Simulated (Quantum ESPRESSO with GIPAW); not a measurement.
# Reading a static ¹⁹F powder pattern: BeF₂

BeF₂ in the trigonal space group P3₁21. The magnetic shielding tensors come from a GIPAW calculation (PBEsol, Quantum ESPRESSO), after the atoms had been relaxed in the given cell. A straight line, fitted to 14 measured shifts of other solids with a scatter of 7.1 ppm, turns shielding into shift; the zero is CFCl₃. The plot shows what the F site would give in a powder that doesn't spin, from the shielding tensor alone; couplings to other nuclei are left out, and 0.50 ppm of broadening is added. The tensor is scaled by the slope of the line, as the shift is.

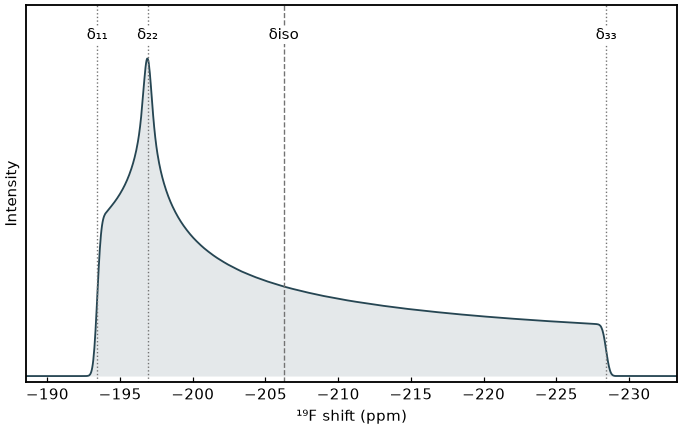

## Questions

1. At which shifts do the tensor's principal values lie?
2. Where would the line stand under fast magic-angle spinning?
3. How large is the span?

## Answers

1. −193.4, −196.9 and −228.4 ppm: the two ends and the peak between them.
2. At their mean, −206.2 ppm.
3. 35.0 ppm.

Each F atom has two Be at 1.54 Å.

Measured cost of this study's runs, whether or not they are used above (PBEsol, BeF2, 9 atoms, k-mesh 4×4×3, cutoff 55 Ry), all on 4 MPI ranks of Arm Neoverse V2, shared host:

| program | run | wall time |
| --- | --- | --- |
| Quantum ESPRESSO | SCF | 14 s |
| Quantum ESPRESSO's gipaw.x | NMR shieldings | 1.9 min |

Each time is that of one step. Some steps read the files of earlier runs, which need not all be listed here.

[This study's Quantum ESPRESSO runs used a patched development version (8.0dev).]
